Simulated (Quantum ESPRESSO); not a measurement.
# Bands by layer and vacuum level of the (001) face of hcp Mg (10-atom slab)

Aim: the bands that angle-resolved photoemission would see on the (001) face of hcp Mg (10-atom slab), and the vacuum level.

From the literature, measured:
- Work function, clean Mg(0001) work function: 3.84 eV (clean Mg surface, quoted literature value; literature value quoted for comparison; surface orientation of the measured sample not stated explicitly). Quoted in “O adsorption and incipient oxidation of the Mg(0001) surface”, 2003, arxiv:cond-mat/0307038.
- Relaxation, expansion of first interlayer distance relative to bulk spacing: 1.7 % (clean Mg(0001), quoted literature value; literature value quoted for comparison; temperature not stated). Quoted in “O adsorption and incipient oxidation of the Mg(0001) surface”, 2003, arxiv:cond-mat/0307038.

Main program and level: Quantum ESPRESSO 7.5; DFT, PBEsol, plane waves, ultrasoft GBRV pseudopotentials, scalar-relativistic.

**1. Starting point**

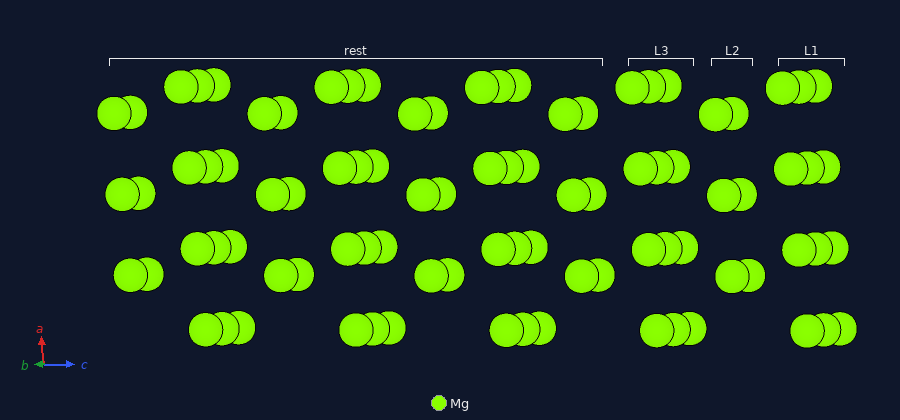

Start, viewed from the side, with the c axis across the page; magnesium green. 3×2×1 cells are drawn. Some periodic images of atoms are drawn too.

The cell holds 10 atoms: 10 Mg. Its edges and angles: a = 3.209 Å, b = 3.209 Å, c = 37.451 Å, α = 90.0°, β = 90.0°, γ = 60.0°. It derives from Mg. How the cell was made: stoichiometric; both faces alike; layers: 10. Regions: L1, 1 atom (1 Mg); L2, 1 atom (1 Mg); L3, 1 atom (1 Mg); rest, 7 atoms (7 Mg). Vacuum lies along c.

**2. Relaxing the atoms**

The cut or typed positions aren't at rest, and spectra shift with geometry, so the relaxation comes first. 4 atoms are held to stand for the bulk.

Contents of relax.in:

```
&control
  calculation = 'relax'
  prefix = 'pes'
  outdir = './tmp'
  pseudo_dir = './pp'
  tprnfor = .true.
  nstep = 45
  forc_conv_thr = 0.00117
/
&system
  ibrav = 0
  nat = 10
  ntyp = 1
  ecutwfc = 40.0
  ecutrho = 200.0
  occupations = 'smearing'
  nbnd = 60
  smearing = 'fd'
  degauss = 0.00367
/
&electrons
  conv_thr = 6e-08
  mixing_beta = 0.3
  electron_maxstep = 120
  mixing_mode = 'local-TF'
/
&ions
/
ATOMIC_SPECIES
Mg 24.3050 mg_pbesol_v1.4.uspp.F.UPF
CELL_PARAMETERS angstrom
 3.209000000 0.000000000 0.000000000
 1.604500000 2.779075521 0.000000000
 0.000000000 0.000000000 37.451372000
ATOMIC_POSITIONS crystal
Mg 0.000000000 0.000000000 0.813090960
Mg 0.666666667 0.666666667 0.743515191
Mg 0.000000000 0.000000000 0.673939422
Mg 0.666666667 0.666666667 0.604363653 0 0 0
Mg 0.000000000 0.000000000 0.534787884 0 0 0
Mg 0.666666667 0.666666667 0.465212116 0 0 0
Mg 0.000000000 0.000000000 0.395636347 0 0 0
Mg 0.666666667 0.666666667 0.326060578
Mg 0.000000000 0.000000000 0.256484809
Mg 0.666666667 0.666666667 0.186909040
K_POINTS automatic
12 12 1 0 0 0
```

On the command line:

```bash
$ OMP_NUM_THREADS=1 mpirun -n 4 pw.x -nk 4 -in relax.in > relax.out
```

What it wrote:

```text
Program PWSCF v.7.5 starts

     This program is part of the open-source Quantum ESPRESSO suite
     for quantum simulation of materials; please cite
         "P. Giannozzi et al., J. Phys.:Condens. Matter 21 395502 (2009);
         "P. Giannozzi et al., J. Phys.:Condens. Matter 29 465901 (2017);
         "P. Giannozzi et al., J. Chem. Phys. 152 154105 (2020);
          URL
     in publications or presentations arising from this work. More details at

     Parallel version (MPI & OpenMP), running on       4 processor cores
     Number of MPI processes:                 4
     Threads/MPI process:                     1

     MPI processes distributed on     1 nodes
     61708 MiB available memory on the printing compute node when the environment starts

     Current dimensions of program PWSCF are:
     Max number of different atomic species (ntypx) = 10
     Max number of k-points (npk) =  40000
     Max angular momentum in pseudopotentials (lmaxx) =  4
     Message from routine setup:
     using ibrav=0 with symmetry is DISCOURAGED, use correct ibrav instead

     K-points division:     npool     =       4
     Subspace diagonalization in iterative solution of the eigenvalue problem:
     a serial algorithm will be used

     G-vector sticks info
     --------------------
     sticks:   dense  smooth     PW     G-vecs:    dense   smooth      PW
     Sum         511     409    121               107941    76893   13613

     Using Slab Decomposition

     bravais-lattice index     =            0
     lattice parameter (alat)  =       6.0641  a.u.
     unit-cell volume          =    2253.8987 (a.u.)^3
     number of atoms/cell      =           10
     number of atomic types    =            1
     number of electrons       =       100.00
     number of Kohn-Sham states=           60
     kinetic-energy cutoff     =      40.0000  Ry
     charge density cutoff     =     200.0000  Ry
     scf convergence threshold =      6.0E-08
     mixing beta               =       0.3000
     number of iterations used =            8  local-TF  mixing
     energy convergence thresh.=      1.0E-04
     force convergence thresh. =      1.2E-03
     Exchange-correlation= SLA  PW   PSX  PSC
                           (   1   4  10   8   0   0   0)
     nstep                     =           45

     celldm(1)=   6.064131  celldm(2)=   0.000000  celldm(3)=   0.000000
     celldm(4)=   0.000000  celldm(5)=   0.000000  celldm(6)=   0.000000

     crystal axes: (cart. coord. in units of alat)
               a(1) = (   1.000000   0.000000   0.000000 )
               a(2) = (   0.500000   0.866025   0.000000 )
               a(3) = (   0.000000   0.000000  11.670730 )

     reciprocal axes: (cart. coord. in units 2 pi/alat)
               b(1) = (  1.000000 -0.577350  0.000000 )
               b(2) = (  0.000000  1.154701  0.000000 )
               b(3) = (  0.000000  0.000000  0.085684 )

     PseudoPot. # 1 for Mg read from file:
     ./pp/mg_pbesol_v1.4.uspp.F.UPF
     Pseudo is Ultrasoft, Zval = 10.0
     Generated by new atomic code, or converted to UPF format
     Using radial grid of  821 points,  7 beta functions with:
                l(1) =   0
                l(2) =   0
                l(3) =   0
                l(4) =   1
                l(5) =   1
                l(6) =   2
                l(7) =   2
     Q(r) pseudized with  8 coefficients,  rinner =    1.200   1.200   1.200
                                                       1.200   1.200

     atomic species   valence    mass     pseudopotential
     Mg               10.00    24.30500     Mg( 1.00)

     12 Sym. Ops., with inversion, found ( 6 have fractional translation)

   Cartesian axes

     site n.     atom                  positions (alat units)
         1        Mg     tau(   1) = (   0.0000000   0.0000000   9.4893649  )
         2        Mg     tau(   2) = (   1.0000000   0.5773503   8.6773649  )
         3        Mg     tau(   3) = (   0.0000000   0.0000000   7.8653649  )
         4        Mg     tau(   4) = (   1.0000000   0.5773503   7.0533649  )
         5        Mg     tau(   5) = (   0.0000000   0.0000000   6.2413649  )
         6        Mg     tau(   6) = (   1.0000000   0.5773503   5.4293649  )
         7        Mg     tau(   7) = (   0.0000000   0.0000000   4.6173649  )
         8        Mg     tau(   8) = (   1.0000000   0.5773503   3.8053649  )
         9        Mg     tau(   9) = (   0.0000000   0.0000000   2.9933649  )
        10        Mg     tau(  10) = (   1.0000000   0.5773503   2.1813649  )

     number of k points=    19  Fermi-Dirac smearing, width (Ry)=  0.0037
                       cart. coord. in units 2pi/alat
        k(    1) = (   0.0000000   0.0000000   0.0000000), wk =   0.0138889
        k(    2) = (   0.0000000   0.0962250   0.0000000), wk =   0.0833333
        k(    3) = (   0.0000000   0.1924501   0.0000000), wk =   0.0833333
        k(    4) = (   0.0000000   0.2886751   0.0000000), wk =   0.0833333
        k(    5) = (   0.0000000   0.3849002   0.0000000), wk =   0.0833333
        k(    6) = (   0.0000000   0.4811252   0.0000000), wk =   0.0833333
        k(    7) = (   0.0000000  -0.5773503   0.0000000), wk =   0.0416667
        k(    8) = (   0.0833333   0.1443376   0.0000000), wk =   0.0833333
        k(    9) = (   0.0833333   0.2405626   0.0000000), wk =   0.1666667
        k(   10) = (   0.0833333   0.3367877   0.0000000), wk =   0.1666667
        k(   11) = (   0.0833333   0.4330127   0.0000000), wk =   0.1666667
        k(   12) = (   0.0833333  -0.6254628   0.0000000), wk =   0.1666667
        k(   13) = (   0.1666667   0.2886751   0.0000000), wk =   0.0833333
        k(   14) = (   0.1666667   0.3849002   0.0000000), wk =   0.1666667
        k(   15) = (   0.1666667  -0.6735753   0.0000000), wk =   0.1666667
        k(   16) = (   0.1666667  -0.5773503   0.0000000), wk =   0.0833333
        k(   17) = (   0.2500000  -0.7216878   0.0000000), wk =   0.0833333
        k(   18) = (   0.2500000  -0.6254628   0.0000000), wk =   0.1666667
        k(   19) = (   0.3333333  -0.5773503   0.0000000), wk =   0.0277778

     Dense  grid:   107941 G-vectors     FFT dimensions: (  27,  27, 320)

     Smooth grid:    76893 G-vectors     FFT dimensions: (  27,  27, 288)

     Estimated max dynamical RAM per process >     239.79 MB

     Estimated total dynamical RAM >     880.12 MB

     Initial potential from superposition of free atoms

     starting charge      96.9977, renormalised to     100.0000

     negative rho (up, down):  5.667E-04 0.000E+00
     Starting wfcs are   50 randomized atomic wfcs +   10 random wfcs

[...]
k = 0.2500-0.6255 0.0000 (  9698 PWs)   bands (ev):

[...]
k = 0.3333-0.5774 0.0000 (  9708 PWs)   bands (ev):

[...]
the Fermi energy is     2.5489 ev

!    total energy              =   -1251.11813635 Ry
[...]
smearing contrib. (-TS)   =      -0.00283734 Ry
     internal energy E=F+TS    =   -1251.11529901 Ry

     The total energy is F=E-TS. E is the sum of the following terms:
     one-electron contribution =   -5530.67452663 Ry
     hartree contribution      =    2731.44091097 Ry
     xc contribution           =    -165.77636299 Ry
     ewald contribution        =    1713.89467964 Ry

     convergence has been achieved in  10 iterations

     Forces acting on atoms (cartesian axes, Ry/au):

[...]
atom    3 type  1   force =     0.00000000    0.00000000   -0.00203263
     atom    4 type  1   force =     0.00000000    0.00000000   -0.00142094
     atom    5 type  1   force =     0.00000000    0.00000000    0.00032386
     atom    6 type  1   force =     0.00000000    0.00000000   -0.00032386
     atom    7 type  1   force =     0.00000000    0.00000000    0.00142094
     atom    8 type  1   force =     0.00000000    0.00000000    0.00203263
     atom    9 type  1   force =     0.00000000    0.00000000   -0.00204451
     atom   10 type  1   force =     0.00000000    0.00000000    0.00234954

     Total force =     0.005260     Total SCF correction =     0.000041
     Energy error            =      2.8E-05 Ry
     Gradient error          =      2.3E-03 Ry/Bohr

     number of scf cycles    =  11
     number of bfgs steps    =  10

     energy             old  =   -1251.1181082469 Ry
     energy             new  =   -1251.1181363469 Ry

     CASE: energy            _new < energy            _old

     new trust radius        =       0.0176217083 bohr
     new conv_thr            =       0.0000000006 Ry

ATOMIC_POSITIONS (crystal)
Mg               0.0000000000        0.0000000000        0.8117687782
Mg               0.6666666670        0.6666666670        0.7412228285
Mg               0.0000000000        0.0000000000        0.6732188395
Mg               0.6666666670        0.6666666670        0.6043636530    0   0   0
Mg               0.0000000000        0.0000000000        0.5347878840    0   0   0
Mg               0.6666666670        0.6666666670        0.4652121160    0   0   0
Mg               0.0000000000        0.0000000000        0.3956363470    0   0   0
Mg               0.6666666670        0.6666666670        0.3267811605
Mg               0.0000000000        0.0000000000        0.2587771715
Mg               0.6666666670        0.6666666670        0.1882312218

     XML data file
     NEW-OLD atomic charge density approx. for the potential

[...]
per-process dynamical memory:   161.5 Mb

     Self-consistent Calculation

[...]
total energy              =   -1251.11797112 Ry
     estimated scf accuracy    <       0.01317358 Ry

     iteration #  3     ecut=    40.00 Ry     beta= 0.30
     Davidson diagonalization with overlap
     ethr =  1.32E-05,  avg # of iterations =  1.4

     negative rho (up, down):  1.671E-07 0.000E+00

     total cpu time spent up to now is      939.2 secs

     total energy              =   -1251.11818311 Ry
     estimated scf accuracy    <       0.00005344 Ry

     iteration #  4     ecut=    40.00 Ry     beta= 0.30
     Davidson diagonalization with overlap
     ethr =  5.34E-08,  avg # of iterations =  2.8

     negative rho (up, down):  1.456E-07 0.000E+00

     total cpu time spent up to now is      947.4 secs

     total energy              =   -1251.11818289 Ry
     estimated scf accuracy    <       0.00002781 Ry

     iteration #  5     ecut=    40.00 Ry     beta= 0.30
     Davidson diagonalization with overlap
     ethr =  2.78E-08,  avg # of iterations =  1.4

     negative rho (up, down):  2.904E-07 0.000E+00

     total cpu time spent up to now is      955.3 secs

     total energy              =   -1251.11818459 Ry
     estimated scf accuracy    <       0.00000445 Ry

     iteration #  6     ecut=    40.00 Ry     beta= 0.30
     Davidson diagonalization with overlap
     ethr =  4.45E-09,  avg # of iterations =  2.0

     negative rho (up, down):  7.405E-07 0.000E+00

     total cpu time spent up to now is      963.2 secs

     total energy              =   -1251.11818544 Ry
     estimated scf accuracy    <       0.00000176 Ry

     iteration #  7     ecut=    40.00 Ry     beta= 0.30
     Davidson diagonalization with overlap
     ethr =  1.76E-09,  avg # of iterations =  1.9

     negative rho (up, down):  2.367E-05 0.000E+00

     total cpu time spent up to now is      971.2 secs

     total energy              =   -1251.11818679 Ry
     estimated scf accuracy    <       0.00000105 Ry

     iteration #  8     ecut=    40.00 Ry     beta= 0.30
     Davidson diagonalization with overlap
     ethr =  1.05E-09,  avg # of iterations =  2.6

     negative rho (up, down):  3.022E-05 0.000E+00

     total cpu time spent up to now is      979.5 secs

     total energy              =   -1251.11818688 Ry
     estimated scf accuracy    <       0.00000004 Ry

     iteration #  9     ecut=    40.00 Ry     beta= 0.30
     Davidson diagonalization with overlap
     ethr =  4.46E-11,  avg # of iterations =  2.7

     negative rho (up, down):  2.847E-05 0.000E+00

     total cpu time spent up to now is      988.0 secs

     total energy              =   -1251.11818689 Ry
     estimated scf accuracy    <       0.00000002 Ry

     iteration # 10     ecut=    40.00 Ry     beta= 0.30
     Davidson diagonalization with overlap
     ethr =  2.40E-11,  avg # of iterations =  2.1

     negative rho (up, down):  2.739E-05 0.000E+00

     total cpu time spent up to now is      995.6 secs

     End of self-consistent calculation

[...]
k = 0.0000 0.3849 0.0000 (  9628 PWs)   bands (ev):

[...]
k = 0.0000 0.4811 0.0000 (  9652 PWs)   bands (ev):

[...]
k = 0.0000-0.5774 0.0000 (  9648 PWs)   bands (ev):

[...]
k = 0.0833 0.1443 0.0000 (  9576 PWs)   bands (ev):

[...]
k = 0.0833 0.2406 0.0000 (  9599 PWs)   bands (ev):

[...]
7.1371   7.5823   7.7116   7.9631

          k = 0.0833 0.3368 0.0000 (  9593 PWs)   bands (ev):

[...]
5.8788   6.2599   6.3598   6.7824

          k = 0.0833 0.4330 0.0000 (  9628 PWs)   bands (ev):

[...]
4.8641   5.1579   5.4286   6.0819

          k = 0.0833-0.6255 0.0000 (  9632 PWs)   bands (ev):

[...]
4.3715   4.6057   5.0536   5.2452

          k = 0.1667 0.2887 0.0000 (  9600 PWs)   bands (ev):

[...]
6.6541   6.8867   6.9423   7.1055

          k = 0.1667 0.3849 0.0000 (  9629 PWs)   bands (ev):

[...]
5.5700   5.6488   5.9945   6.1679

          k = 0.1667-0.6736 0.0000 (  9659 PWs)   bands (ev):

[...]
4.7080   4.8110   5.3382   5.3944

          k = 0.1667-0.5774 0.0000 (  9678 PWs)   bands (ev):

[...]
-40.0493 -40.0493 -40.0477 -40.0477 -40.0414 -40.0414 -40.0394 -40.0394
     0.8647   0.8768   0.9961   1.0120   1.2407   1.2656   1.5537   1.5848
     1.9249   1.9516   2.6948   2.7316   3.1927   3.2428   3.8595   3.8800
     4.5486   4.6493   5.0103   5.5054

          k = 0.2500-0.7217 0.0000 (  9684 PWs)   bands (ev):

   -73.3581 -73.3581 -73.1407 -73.1402 -73.1200 -73.1200 -73.0899 -73.0899
   -73.0812 -73.0812 -40.3383 -40.3383 -40.3129 -40.3129 -40.3046 -40.3046
   -40.1116 -40.1109 -40.1053 -40.1005 -40.1005 -40.0982 -40.0889 -40.0883
   -40.0809 -40.0809 -40.0803 -40.0800 -40.0592 -40.0592 -40.0574 -40.0574
   -40.0503 -40.0503 -40.0460 -40.0460 -40.0412 -40.0412 -40.0400 -40.0400
```

Run time: 23 min. Hardware: 4 MPI ranks of Arm Neoverse V1, shared host; 1.5 h of CPU time.

Relaxation path:

```csv
step,energy less that of the first step (eV),largest force (eV/Å)
1,0.0000,0.0639
2,-0.0002,0.0638
3,-0.0004,0.0582
4,-0.0007,0.0544
5,-0.0011,0.0483
6,-0.0016,0.0399
7,-0.0024,0.0332
8,-0.0033,0.0400
9,-0.0043,0.0495
10,-0.0049,0.0586
11,-0.0053,0.0604
12,-0.0060,0.0601
13,-0.0071,0.0583
14,-0.0086,0.0748
15,-0.0101,0.1038
16,-0.0105,0.1145
```

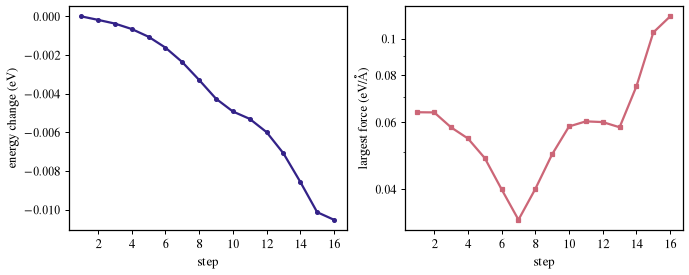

Energy and largest force along the relaxation.

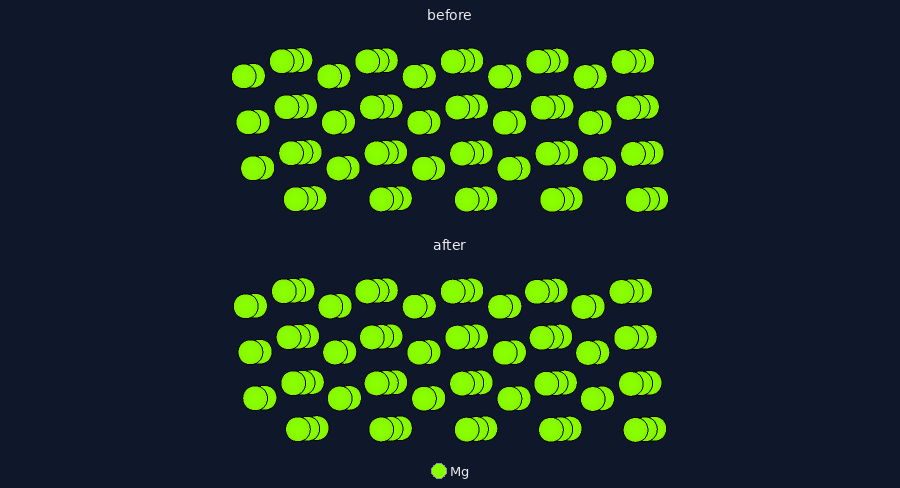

Before and after, at one scale.

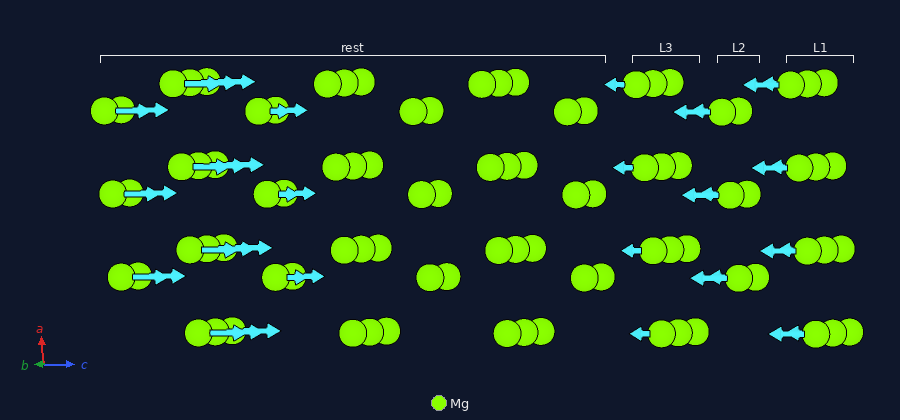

Displacements in the relaxation, exaggerated; the longest in the cell stands for 0.13 Å. 3×2×1 cells are drawn. Some periodic images of atoms are drawn too.

The atoms that moved most (Å):

```csv
atom,dx,dy,dz,length
Mg9,0.000,0.000,0.131,0.131
Mg2,0.000,0.000,-0.131,0.131
Mg10,0.000,0.000,0.128,0.128
Mg1,0.000,0.000,-0.128,0.128
Mg3,0.000,0.000,-0.075,0.075
Mg8,0.000,0.000,0.075,0.075
```

This step gave:

* free energy: -17022.3346 eV
* Fermi energy: 2.536 eV

The relaxation ends 1.1 meV an atom lower, with a reported largest force of 0.11 eV/Å.

(Part 1 of 3 ends here.)

[Logs are printed without paths, hosts, clocks, repeated set-up lines and the standing remarks that a program may print on its own settings, such as how far it seeks lower states.]

[Hosts, paths, dates, database ids (printed as entryN), source tags and the programs' standing remarks are cut or masked in the printed files.]

[Maps of the electrostatic potential energy from the unnamed code leave out the sawtooth potential of an applied field or a dipole correction, so their vacuum need not be flat; work functions include it.]
